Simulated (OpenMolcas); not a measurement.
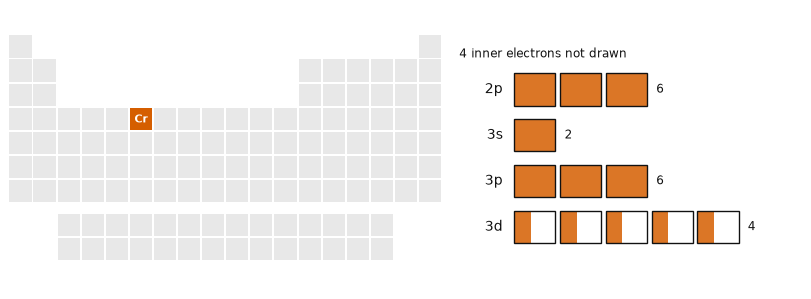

Fig. 1: Left, the place of chromium in the periodic table; right, the outer shells of the leading configuration of the lowest level: a box for each of the 2l + 1 orbitals, shaded by the share of the shell that is filled, with the electron count at the right.

## Multiconfigurational calculation: Cr²⁺ (part 1 of 2)

- system: Cr²⁺, among 4 point charges of −1.6 e at 1.91 Å, tetrahedron (Td), whose field is part of the energies.
- method: state-averaged CASSCF, active space 4 electrons in the shell 3d, basis ANO-RCC-VTZP, DKH2 scalar Hamiltonian, spin-orbit coupling by RASSI with atomic mean-field integrals (OpenMolcas)

## Key numbers

- outcome: converged
- energy of the lowest spin-free term: −1052.43826 hartree
- energy of the lowest spin-orbit level: −1052.43905 hartree
- largest spread among components of a term: 0.0 cm⁻¹
- hardware: 1 CPU thread, shared host
- wall time: 24 s

## Remarks

Without dynamic correlation the splittings between terms come out too large, often by 20 to 50 %. Limits: point charges lack covalency, field too small at true ligand charges.

## The input
```
&GATEWAY
Coord
1

Cr 0.0 0.0 0.0
Basis=ANO-RCC-VTZP
Group=NoSym
NoMove
AngMom=0.0 0.0 0.0
AMFI
XField
4 Angstrom 0
1.102739 1.102739 1.102739 -1.600000
1.102739 -1.102739 -1.102739 -1.600000
-1.102739 1.102739 -1.102739 -1.600000
-1.102739 -1.102739 1.102739 -1.600000
&SEWARD
&RASSCF
FileOrb=start.orb
Symmetry=1
Spin=5
nActEl=4 0 0
Inactive=9
Ras2=5
CIRoot=5 5 1
SDav=5
CIMx=300
Iter=120 100
PrWF=0.3
OrbListing=Nothing
MaxOrb=0
>>> COPY $Project.JobIph JOB001
&RASSCF
FileOrb=start.orb
Symmetry=1
Spin=3
nActEl=4 0 0
Inactive=9
Ras2=5
CIRoot=45 45 1
SDav=45
CIMx=300
Iter=120 100
PrWF=0.3
OrbListing=Nothing
MaxOrb=0
>>> COPY $Project.JobIph JOB002
&RASSCF
FileOrb=start.orb
Symmetry=1
Spin=1
nActEl=4 0 0
Inactive=9
Ras2=5
CIRoot=50 50 1
SDav=50
CIMx=300
Iter=120 100
PrWF=0.3
OrbListing=Nothing
MaxOrb=0
>>> COPY $Project.JobIph JOB003
&RASSI
NrOfJobIphs=3 5 45 50
1 2 3 4 5
1 2 3 4 5 6 7 8 9 10 11 12 13 14 15 16 17 18 19 20 21 22 23 24 25 26 27
28 29 30 31 32 33 34 35 36 37 38 39 40 41 42 43 44 45
1 2 3 4 5 6 7 8 9 10 11 12 13 14 15 16 17 18 19 20 21 22 23 24 25 26 27
28 29 30 31 32 33 34 35 36 37 38 39 40 41 42 43 44 45 46 47 48 49 50
IphNames
JOB001
JOB002
JOB003
EJob
SpinOrbit
DIPRint=1.0
SOCoupling=1000.0
Subsets=2
Property=9
'ANGMOM' 1 'ANGMOM' 2 'ANGMOM' 3 'MLTPL  1' 1 'MLTPL  1' 2 'MLTPL  1' 3
'AMFI' 1 'AMFI' 2 'AMFI' 3
SOProperty=3
'ANGMOM' 1 'ANGMOM' 2 'ANGMOM' 3
```

The file start.orb holds starting orbitals from an earlier step. A driver script formed the levels outside the program, from RASSI's spin-orbit matrix and the active-space energies, averaged over the components of each term or state.

Launched with:
```bash
OMP_NUM_THREADS=1 MOLCAS_MEM=1689 MOLCAS_PROJECT=a pymolcas a.inp > a.log  # once for each step of the input, in one work folder
```

## Output (extracts)
```
--- SEWARD ---
Basis set label: CR.ANO-RCC...6S5P3D2F1G.

      Electronic valence basis set:
      ------------------
      Associated Effective Charge  24.000000 au
      Associated Actual Charge     24.000000 au
      Nuclear Model: Point charge

      Shell  nPrim  nBasis  Cartesian Spherical Contaminant
         s      21       6        X
         p      15       5        X
         d      10       3                 X
         f       6       2                 X
         g       4       1                 X
                  Relativistic Douglas-Kroll-Hess integrals:
                    - DKH order of Hamiltonian: 2
                    - DKH order of Properties : 0
                  Atomic mean-field integrals
--- RASSCF ---
Wave function specifications:
      -----------------------------

      Number of closed shell electrons          18
      Number of electrons in active shells       4
      Max number of holes in RAS1 space          0
      Max nr of electrons in RAS3 space          0
      Number of inactive orbitals                9
      Number of active orbitals                  5
      Number of secondary orbitals              45
      Spin quantum number                      2.0
      State symmetry                             1
Orbital specifications:
      -----------------------

      Symmetry species                           1
                                                 a
      Frozen orbitals                            0
      Inactive orbitals                          9
      Active orbitals                            5
      RAS1 orbitals                              0
      RAS2 orbitals                              5
      RAS3 orbitals                              0
      Secondary orbitals                        45
      Deleted orbitals                           0
      Number of basis functions                 59
      Number of CSFs                             5
      Number of root(s) required                 5
      Iter CI   SX   CI       RASSCF       Energy    max ROT     max BLB   max BLB  Level Ln srch  Step   QN
          iter iter root      energy       change     param      element    value   shift minimum  type update
 Nr of preliminary CI iterations:   1
      Total energies have been shifted. Add                -1000.00 au
        1   1   14    0   -52.34790467    0.00E+00  -1.17E-01*   7  21 1 -1.67E-01*  0.35   0.00    SX    NO
        2   1   14    0   -52.42242273   -7.45E-02*  3.74E-02    8  22 1  1.26E-01*  0.52   0.00    SX    NO
        3   1   13    0   -52.43280342   -1.04E-02*  1.40E-02    7  21 1 -3.60E-02*  0.45   0.00    SX    NO
        4   1   13    0   -52.43440872   -1.61E-03*  9.47E-03    9  23 1  1.72E-02*  0.47   0.00    SX    NO
        5   1   12    0   -52.43471588   -3.07E-04* -3.21E-03    8  22 1 -7.15E-03*  0.46   0.83    QN   YES
        6   1   11    0   -52.43478387   -6.80E-05* -1.53E-03    9  23 1 -1.60E-03*  0.46   1.48    LS   YES
        7   1   11    0   -52.43479181   -7.94E-06*  1.76E-03    7  21 1  1.03E-03*  0.46   1.01    QN   YES
        8   1    9    0   -52.43479690   -5.10E-06* -4.18E-04   10  27 1 -2.64E-04*  0.46   1.26    QN   YES
        9   1    9    0   -52.43479725   -3.51E-07* -5.47E-05    8  22 1 -5.69E-05   0.46   1.11    QN   YES
       10   1    8    0   -52.43479727   -1.64E-08*  1.53E-05    9  23 1 -1.64E-05   0.46   1.29    QN   YES
       11   1    7    0   -52.43479727   -1.39E-09   2.08E-06    9  10 1 -1.54E-06   0.46   1.06    QN   YES
      Convergence after 11 iterations
       12   1    7    0   -52.43479727   -2.86E-11   2.08E-06    8  22 1  9.54E-07   0.46   1.06    QN   YES
      Natural orbitals and occupation numbers for root  1
      sym 1:  -0.000000   1.000000   1.000000   1.000000   1.000000
      Natural orbitals and occupation numbers for root  2
      sym 1:   1.000000   1.000000   1.000000  -0.000000   1.000000
      Natural orbitals and occupation numbers for root  3
      sym 1:   1.000000   0.000000   1.000000   1.000000   1.000000
::    RASSCF root number  1 Total energy:  -1052.43825701
::    RASSCF root number  2 Total energy:  -1052.43825701
::    RASSCF root number  3 Total energy:  -1052.43825701
::    RASSCF root number  4 Total energy:  -1052.42960765
::    RASSCF root number  5 Total energy:  -1052.42960765
--- RASSCF ---
Wave function specifications:
      -----------------------------

      Number of closed shell electrons          18
      Number of electrons in active shells       4
      Max number of holes in RAS1 space          0
      Max nr of electrons in RAS3 space          0
      Number of inactive orbitals                9
      Number of active orbitals                  5
      Number of secondary orbitals              45
      Spin quantum number                      1.0
      State symmetry                             1
Orbital specifications:
      -----------------------

      Symmetry species                           1
                                                 a
      Frozen orbitals                            0
      Inactive orbitals                          9
      Active orbitals                            5
      RAS1 orbitals                              0
      RAS2 orbitals                              5
      RAS3 orbitals                              0
      Secondary orbitals                        45
      Deleted orbitals                           0
      Number of basis functions                 59
      Number of CSFs                            45
      Number of root(s) required                45
      Iter CI   SX   CI       RASSCF       Energy    max ROT     max BLB   max BLB  Level Ln srch  Step   QN
          iter iter root      energy       change     param      element    value   shift minimum  type update
 Nr of preliminary CI iterations:   1
      Total energies have been shifted. Add                -1000.00 au
        1   1   12    0   -52.29876745    0.00E+00  -1.84E-02   14  31 1 -1.71E-02*  0.46   0.00    SX    NO
        2   1   12    0   -52.30059585   -1.83E-03*  5.35E-03    7  21 1 -1.90E-02*  0.44   0.00    SX    NO
        3   1   12    0   -52.30088618   -2.90E-04*  4.67E-03   13  30 1 -2.32E-03*  0.44   0.00    SX    NO
        4   1   11    0   -52.30095196   -6.58E-05*  1.91E-03    7  21 1 -3.46E-03*  0.44   0.00    SX    NO
        5   1   10    0   -52.30097007   -1.81E-05*  2.56E-03   13  19 1  4.94E-04*  0.44   1.28    QN   YES
        6   1   10    0   -52.30097765   -7.58E-06*  5.69E-04    7  21 1  4.08E-04*  0.44   1.21    QN   YES
        7   1    9    0   -52.30097803   -3.79E-07*  7.56E-05    7  21 1  8.69E-05   0.44   1.11    QN   YES
        8   1    7    0   -52.30097805   -1.84E-08*  2.69E-05   14  31 1  1.96E-05   0.44   1.31    QN   YES
        9   1    6    0   -52.30097805   -1.60E-09  -1.91E-06    7  21 1 -1.56E-06   0.44   1.04    QN   YES
      Convergence after  9 iterations
       10   1    6    0   -52.30097805   -1.07E-11  -1.91E-06    7  21 1 -4.45E-07   0.44   1.04    QN   YES
      Natural orbitals and occupation numbers for root  1
      sym 1:   0.812621   0.283046   1.663046   0.281557   0.959731
      Natural orbitals and occupation numbers for root  2
      sym 1:   0.273655   0.692939   1.133633   0.402725   1.497047
      Natural orbitals and occupation numbers for root  3
      sym 1:   0.273700   0.403396   1.134539   0.692170   1.496195
::    RASSCF root number  1 Total energy:  -1052.35352923
::    RASSCF root number  2 Total energy:  -1052.35352923
::    RASSCF root number  3 Total energy:  -1052.35352923
::    RASSCF root number  4 Total energy:  -1052.35067131
::    RASSCF root number  5 Total energy:  -1052.35067131
::    RASSCF root number  6 Total energy:  -1052.35067131
::    RASSCF root number  7 Total energy:  -1052.34593865
::    RASSCF root number  8 Total energy:  -1052.34593865
::    RASSCF root number  9 Total energy:  -1052.34593865
::    RASSCF root number 10 Total energy:  -1052.34398300
::    RASSCF root number 11 Total energy:  -1052.34398300
::    RASSCF root number 12 Total energy:  -1052.33793937
::    RASSCF root number 13 Total energy:  -1052.33793937
::    RASSCF root number 14 Total energy:  -1052.33793937
::    RASSCF root number 15 Total energy:  -1052.33425469
::    RASSCF root number 16 Total energy:  -1052.33425469
::    RASSCF root number 17 Total energy:  -1052.33425469
::    RASSCF root number 18 Total energy:  -1052.33131233
::    RASSCF root number 19 Total energy:  -1052.33131233
::    RASSCF root number 20 Total energy:  -1052.33131233
::    RASSCF root number 21 Total energy:  -1052.32946948
::    RASSCF root number 22 Total energy:  -1052.32782388
::    RASSCF root number 23 Total energy:  -1052.32782388
::    RASSCF root number 24 Total energy:  -1052.32782388
::    RASSCF root number 25 Total energy:  -1052.32425218
::    RASSCF root number 26 Total energy:  -1052.32425218
::    RASSCF root number 27 Total energy:  -1052.31912675
::    RASSCF root number 28 Total energy:  -1052.31912675
::    RASSCF root number 29 Total energy:  -1052.31912675
::    RASSCF root number 30 Total energy:  -1052.31778508
--- RASSCF ---
Wave function specifications:
      -----------------------------

      Number of closed shell electrons          18
      Number of electrons in active shells       4
      Max number of holes in RAS1 space          0
      Max nr of electrons in RAS3 space          0
      Number of inactive orbitals                9
      Number of active orbitals                  5
      Number of secondary orbitals              45
      Spin quantum number                      0.0
      State symmetry                             1
Orbital specifications:
      -----------------------

      Symmetry species                           1
                                                 a
      Frozen orbitals                            0
      Inactive orbitals                          9
      Active orbitals                            5
      RAS1 orbitals                              0
      RAS2 orbitals                              5
      RAS3 orbitals                              0
      Secondary orbitals                        45
      Deleted orbitals                           0
      Number of basis functions                 59
      Number of CSFs                            50
      Number of root(s) required                50
      Iter CI   SX   CI       RASSCF       Energy    max ROT     max BLB   max BLB  Level Ln srch  Step   QN
          iter iter root      energy       change     param      element    value   shift minimum  type update
 Nr of preliminary CI iterations:   1
      Total energies have been shifted. Add                -1000.00 au
        1   1   12    0   -52.23524470    0.00E+00  -9.33E-03   12  29 1 -8.44E-03*  0.43   0.00    SX    NO
        2   1   12    0   -52.23576204   -5.17E-04*  2.95E-03    7  23 1 -1.05E-02*  0.42   0.00    SX    NO
        3   1   11    0   -52.23585534   -9.33E-05*  2.94E-03    3  23 1 -1.36E-03*  0.42   0.00    SX    NO
        4   1   11    0   -52.23588000   -2.47E-05*  1.13E-03    7  23 1 -2.16E-03*  0.42   0.00    SX    NO
        5   1   10    0   -52.23588764   -7.64E-06*  1.65E-03    6  17 1 -3.62E-04*  0.42   1.23    QN   YES
        6   1    9    0   -52.23589121   -3.57E-06*  4.86E-04    7  23 1  3.07E-04*  0.42   1.29    QN   YES
        7   1    7    0   -52.23589146   -2.50E-07* -3.44E-05    7  23 1  4.98E-05   0.42   1.04    QN   YES
        8   1    7    0   -52.23589146   -5.02E-09   1.55E-05    6  16 1  1.09E-05   0.42   1.41    QN   YES
      Convergence after  8 iterations
        9   1    7    0   -52.23589146   -5.52E-10   1.55E-05    7  23 1 -5.86E-07   0.42   1.41    QN   YES
      Natural orbitals and occupation numbers for root  1
      sym 1:   0.127009   0.127009   1.809486   0.127009   1.809486
      Natural orbitals and occupation numbers for root  2
      sym 1:   0.891047   0.196749   1.724584   0.088077   1.099542
      Natural orbitals and occupation numbers for root  3
      sym 1:   0.083852   0.726863   1.249522   0.365082   1.574681
::    RASSCF root number  1 Total energy:  -1052.31783261
::    RASSCF root number  2 Total energy:  -1052.31267132
::    RASSCF root number  3 Total energy:  -1052.31267132
::    RASSCF root number  4 Total energy:  -1052.31267132
::    RASSCF root number  5 Total energy:  -1052.30756346
::    RASSCF root number  6 Total energy:  -1052.30756346
::    RASSCF root number  7 Total energy:  -1052.30756346
::    RASSCF root number  8 Total energy:  -1052.30238034
::    RASSCF root number  9 Total energy:  -1052.30238034
::    RASSCF root number 10 Total energy:  -1052.29957391
::    RASSCF root number 11 Total energy:  -1052.29913257
::    RASSCF root number 12 Total energy:  -1052.29907669
::    RASSCF root number 13 Total energy:  -1052.29907669
::    RASSCF root number 14 Total energy:  -1052.29907669
::    RASSCF root number 15 Total energy:  -1052.29634515
::    RASSCF root number 16 Total energy:  -1052.29634515
::    RASSCF root number 17 Total energy:  -1052.29634515
::    RASSCF root number 18 Total energy:  -1052.29257702
::    RASSCF root number 19 Total energy:  -1052.29257702
::    RASSCF root number 20 Total energy:  -1052.28785027
::    RASSCF root number 21 Total energy:  -1052.28785027
::    RASSCF root number 22 Total energy:  -1052.28785027
::    RASSCF root number 23 Total energy:  -1052.27089290
::    RASSCF root number 24 Total energy:  -1052.26667079
::    RASSCF root number 25 Total energy:  -1052.26667079
::    RASSCF root number 26 Total energy:  -1052.26667079
::    RASSCF root number 27 Total energy:  -1052.25850414
::    RASSCF root number 28 Total energy:  -1052.25850414
::    RASSCF root number 29 Total energy:  -1052.23942246
::    RASSCF root number 30 Total energy:  -1052.23652485
```

(Continued in part 2.)
